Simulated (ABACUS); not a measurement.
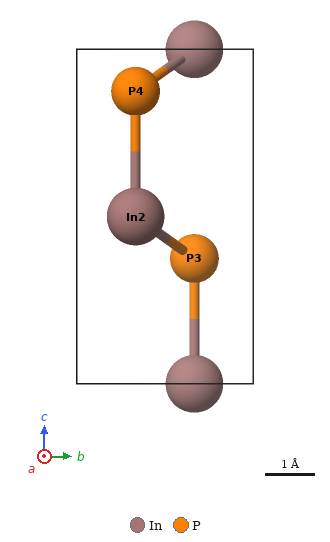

Figure 1. The input geometry (ball-and-stick view of the cell of the calculation, along the a axis; atoms are numbered from 1 in the order of the input).

**Run report: InP, band-structure run (part 1 of 3)**

System: InP (4 atoms in the cell).
Method: Kohn-Sham DFT of a periodic cell, PBE, spin-orbit coupling, PseudoDojo NC FR 0.4 PBE stringent, no spin polarisation (ABACUS 3.10.1).

The structure derives from a Materials Project entry.

What the program printed
```
ABACUS v3.10.1

               Atomic-orbital Based Ab-initio Computation at UStc

 ------------------------------------------------------------------------------------

 READING GENERAL INFORMATION
                           global_out_dir = OUT.InP/
                           global_in_card = INPUT
                               pseudo_dir = ./
                              orbital_dir = ./
                                    DSIZE = 4
                                    GSIZE = 1

 READING UNITCELL INFORMATION
                                    ntype = 2
                  lattice constant (Bohr) = 7.87659
              lattice constant (Angstrom) = 4.16811

 READING ATOM TYPE 1
                               atom label = In
                      L=0, number of zeta = 3
                      L=1, number of zeta = 3
                      L=2, number of zeta = 2
             number of atom for this type = 2
               magnetization of element 1 = [ 0, 0, 0 ]

 READING ATOM TYPE 2
                               atom label = P
                      L=0, number of zeta = 2
                      L=1, number of zeta = 2
                      L=2, number of zeta = 1
             number of atom for this type = 2
               magnetization of element 2 = [ 0, 0, 0 ]

                        TOTAL ATOM NUMBER = 4
DIRECT COORDINATES
    atom                   x                   y                   z     mag                  vx                  vy                  vz
taud_In1            0.3333333333        0.6666666667        0.0001962500  0.0000        0.0000000000        0.0000000000        0.0000000000
taud_In2            0.6666666667        0.3333333333        0.5001962500  0.0000        0.0000000000        0.0000000000        0.0000000000
taud_P1            0.3333333333        0.6666666667        0.3748047500  0.0000        0.0000000000        0.0000000000        0.0000000000
taud_P2            0.6666666667        0.3333333333        0.8748047500  0.0000        0.0000000000        0.0000000000        0.0000000000

                          Volume (Bohr^3) = 694.482
                             Volume (A^3) = 102.912

 Lattice vectors: (Cartesian coordinate: in unit of a_0)
                   +1                  +0                  +0
                 -0.5           +0.866025                  +0
                   +0                  +0            +1.64103
 Reciprocal vectors: (Cartesian coordinate: in unit of 2 pi/a_0)
                   +1            +0.57735                  -0
                   -0             +1.1547                  -0
                   +0                  -0           +0.609374
 The esolver type has been set to : ksdft_lcao

                PAO radial cut off (Bohr) = 10

 Read in pseudopotential file is In.upf
                     pseudopotential type = NC
          exchange-correlation functional = PBE
                 nonlocal core correction = 1
                        valence electrons = 21
                                     lmax = 2
                           number of zeta = 8
                     number of projectors = 10
                           L of projector = 0
                           L of projector = 0
                           L of projector = 1
                           L of projector = 1
                           L of projector = 1
                           L of projector = 1
                           L of projector = 2
                           L of projector = 2
                           L of projector = 2
                           L of projector = 2
                PAO radial cut off (Bohr) = 10

 Read in pseudopotential file is P.upf
                     pseudopotential type = NC
          exchange-correlation functional = PBE
                 nonlocal core correction = 1
                        valence electrons = 5
                                     lmax = 2
                           number of zeta = 3
                     number of projectors = 10
                           L of projector = 0
                           L of projector = 0
                           L of projector = 1
                           L of projector = 1
                           L of projector = 1
                           L of projector = 1
                           L of projector = 2
                           L of projector = 2
                           L of projector = 2
                           L of projector = 2
     initial pseudo atomic orbital number = 68

 SETUP THE ELECTRONS NUMBER
            electron number of element In = 21
      total electron number of element In = 42
             electron number of element P = 5
       total electron number of element P = 10
            AUTOSET number of electrons:  = 52
                           occupied bands = 52
                                   NLOCAL = 140
                                   NBANDS = 76
                                   NBANDS = 76
                                   NLOCAL = 140

%%%%%%%%%%%%%%%%%%%%%%%%%%%%%%%%%%%%%%%%%%%%%%%%%%%%%%%%%%%%%%%%%%%%%%%%%%%%%%%%%%%%%%%%%%%%%%%%%%%%%%%%%%
 Warning: the number of valence electrons in pseudopotential > 3 for In: [Kr] 4d10 5s2 5p1
 Pseudopotentials with additional electrons can yield (more) accurate outcomes, but may be less efficient.
 If you're confident that your chosen pseudopotential is appropriate, you can safely ignore this warning.
%%%%%%%%%%%%%%%%%%%%%%%%%%%%%%%%%%%%%%%%%%%%%%%%%%%%%%%%%%%%%%%%%%%%%%%%%%%%%%%%%%%%%%%%%%%%%%%%%%%%%%%%%%

 SETUP THE PLANE WAVE BASIS
 energy cutoff for charge/potential (unit:Ry) = 400
            fft grid for charge/potential = [ 54, 54, 90 ]
                        fft grid division = [ 3, 3, 3 ]
        big fft grid for charge/potential = [ 18, 18, 30 ]
                                     nbxx = 2592
                                     nrxx = 69984

 SETUP PLANE WAVES FOR CHARGE/POTENTIAL
                    number of plane waves = 93677
                         number of sticks = 1723

 PARALLEL PW FOR CHARGE/POTENTIAL
     PROC   COLUMNS(POT)             PW
        1            431          23421
        2            430          23418
        3            431          23419
        4            431          23419
 --------------- sum -------------------
        4           1723          93677
                            number of |g| = 3840
                                  max |g| = 628.437
                                  min |g| = 1.33333

----------- Double Check Mixing Parameters Begin ------------
mixing_type: broyden
mixing_beta: 0.4
mixing_gg0: 1
mixing_gg0_min: 0.1
mixing_beta_mag: 1.6
mixing_gg0_mag: 0
mixing_ndim: 8
----------- Double Check Mixing Parameters End ------------

 SETUP K-POINTS
                                    nspin = 4
                   Input type of k points = Monkhorst-Pack(Gamma)
                                   nkstot = 48
K-POINTS DIRECT COORDINATES
 KPOINTS    DIRECT_X    DIRECT_Y    DIRECT_Z  WEIGHT
       1  0.00000000  0.00000000  0.00000000  0.0208
       2  0.25000000  0.00000000  0.00000000  0.0208
       3  0.50000000  0.00000000  0.00000000  0.0208
       4  0.75000000  0.00000000  0.00000000  0.0208
       5  0.00000000  0.25000000  0.00000000  0.0208
       6  0.25000000  0.25000000  0.00000000  0.0208
       7  0.50000000  0.25000000  0.00000000  0.0208
       8  0.75000000  0.25000000  0.00000000  0.0208
       9  0.00000000  0.50000000  0.00000000  0.0208
      10  0.25000000  0.50000000  0.00000000  0.0208
      11  0.50000000  0.50000000  0.00000000  0.0208
      12  0.75000000  0.50000000  0.00000000  0.0208
      13  0.00000000  0.75000000  0.00000000  0.0208
      14  0.25000000  0.75000000  0.00000000  0.0208
      15  0.50000000  0.75000000  0.00000000  0.0208
      16  0.75000000  0.75000000  0.00000000  0.0208
      17  0.00000000  0.00000000  0.33333333  0.0208
      18  0.25000000  0.00000000  0.33333333  0.0208
      19  0.50000000  0.00000000  0.33333333  0.0208
      20  0.75000000  0.00000000  0.33333333  0.0208
      21  0.00000000  0.25000000  0.33333333  0.0208
      22  0.25000000  0.25000000  0.33333333  0.0208
      23  0.50000000  0.25000000  0.33333333  0.0208
      24  0.75000000  0.25000000  0.33333333  0.0208
      25  0.00000000  0.50000000  0.33333333  0.0208
      26  0.25000000  0.50000000  0.33333333  0.0208
      27  0.50000000  0.50000000  0.33333333  0.0208
      28  0.75000000  0.50000000  0.33333333  0.0208
      29  0.00000000  0.75000000  0.33333333  0.0208
      30  0.25000000  0.75000000  0.33333333  0.0208
[... 18 further k points ...]

           k-point number in this process = 48
       minimum distributed K point number = 48

[... K-POINTS CARTESIAN COORDINATES: 48 rows ...]

[... K-POINTS DIRECT COORDINATES: 48 rows ...]

 SETUP PLANE WAVES FOR WAVE FUNCTIONS
     energy cutoff for wavefunc (unit:Ry) = 100
              fft grid for wave functions = [ 54, 54, 90 ]
                    number of plane waves = 16613
                         number of sticks = 547

 PARALLEL PW FOR WAVE FUNCTIONS
     PROC   COLUMNS(POT)             PW
        1            137           4155
        2            136           4152
        3            137           4153
        4            137           4153
 --------------- sum -------------------
        4            547          16613

 SET NONLOCAL PSEUDOPOTENTIAL PROJECTORS
 SET NONLOCAL PSEUDOPOTENTIAL PROJECTORS
 max number of nonlocal projetors among all species is 10

 -------------------------------------------
 SELF-CONSISTENT
 -------------------------------------------

 SETUP SEARCHING RADIUS FOR PROGRAM TO SEARCH ADJACENT ATOMS
                  longest orb rcut (Bohr) = 8
   longest nonlocal projector rcut (Bohr) = 1.74
                     search radius (Bohr) = 19.5
              searching radius is (Bohr)) = 19.5
         searching radius unit is (Bohr)) = 7.88
                         PeriodicBoundary = 1
                        Radius(unit:lat0) = 2.47
                                   glayer = [ 4, 4, 3 ]
                             glayer_minus = [ 3, 3, 2 ]

Find the coordinate range of the input atom(unit:lat0).
                                  min_tau = [ -4.5, -2.31, -3.28 ]
                                  max_tau = [ 5, 3.18, 4.72 ]
                                BoxNumber = [ 7, 7, 5 ]

 SETUP EXTENDED REAL SPACE GRID FOR GRID INTEGRATION
                          real space grid = [ 54, 54, 90 ]
                 big cell numbers in grid = [ 18, 18, 30 ]
             meshcell numbers in big cell = [ 3, 3, 3 ]
                        extended fft grid = [ 22, 22, 19 ]
                dimension of extened grid = [ 63, 63, 69 ]
                            UnitCellTotal = 75
              Atom number in sub-FFT-grid = 4
    Local orbitals number in sub-FFT-grid = 140
                                ParaV.nnr = 157004
                                 init_chg = atomic

 LCAO ALGORITHM --------------- ION=   1  ELEC=   1--------------------------------
total magnetism (Bohr mag/cell)	-1.15133e-15	-5.6618e-17	-2.13191e-15
       absolute magnetism (Bohr mag/cell) = 6.74563e-15

 Density error is 0.0547103569925
----------------------------------------------------------
     Energy           Rydberg                 eV
----------------------------------------------------------
 E_KohnSham     -825.3510738418      -11229.4774546676
 E_Harris       -830.9696486176      -11305.9220862577
 E_Fermi        0.5802148191         7.8942276038
----------------------------------------------------------

 LCAO ALGORITHM --------------- ION=   1  ELEC=   2--------------------------------
total magnetism (Bohr mag/cell)	-3.50484e-16	-2.79406e-16	-1.40631e-15
       absolute magnetism (Bohr mag/cell) = 6.27191e-15

 Density error is 0.024510514808
----------------------------------------------------------
     Energy           Rydberg                 eV
----------------------------------------------------------
 E_KohnSham     -825.3650773460      -11229.6679821168
 E_Harris       -826.2358628818      -11241.5156271398
 E_Fermi        0.6070189674         8.2589167503
----------------------------------------------------------

 LCAO ALGORITHM --------------- ION=   1  ELEC=   3--------------------------------
total magnetism (Bohr mag/cell)	-2.2736e-16	9.60333e-16	3.15255e-16
       absolute magnetism (Bohr mag/cell) = 6.11439e-15

 Density error is 0.0113251735541
----------------------------------------------------------
     Energy           Rydberg                 eV
----------------------------------------------------------
 E_KohnSham     -825.3681800833      -11229.7101970232
 E_Harris       -824.9513620441      -11224.0390966603
 E_Fermi        0.6195306604         8.4291470676
----------------------------------------------------------

 LCAO ALGORITHM --------------- ION=   1  ELEC=   4--------------------------------
total magnetism (Bohr mag/cell)	2.25893e-16	-3.37141e-17	-1.58717e-15
       absolute magnetism (Bohr mag/cell) = 7.24851e-15

 Density error is 0.00136600808878
----------------------------------------------------------
     Energy           Rydberg                 eV
----------------------------------------------------------
 E_KohnSham     -825.3682929444      -11229.7117325765
 E_Harris       -825.3614242711      -11229.6182794822
 E_Fermi        0.6235916612         8.4843998169
----------------------------------------------------------

 LCAO ALGORITHM --------------- ION=   1  ELEC=   5--------------------------------
total magnetism (Bohr mag/cell)	-2.54477e-16	5.79236e-16	-1.06721e-15
       absolute magnetism (Bohr mag/cell) = 6.15106e-15

 Density error is 0.000392530803031
----------------------------------------------------------
     Energy           Rydberg                 eV
```

Command: `OMP_NUM_THREADS=1 mpirun -np 4 abacus > log`.
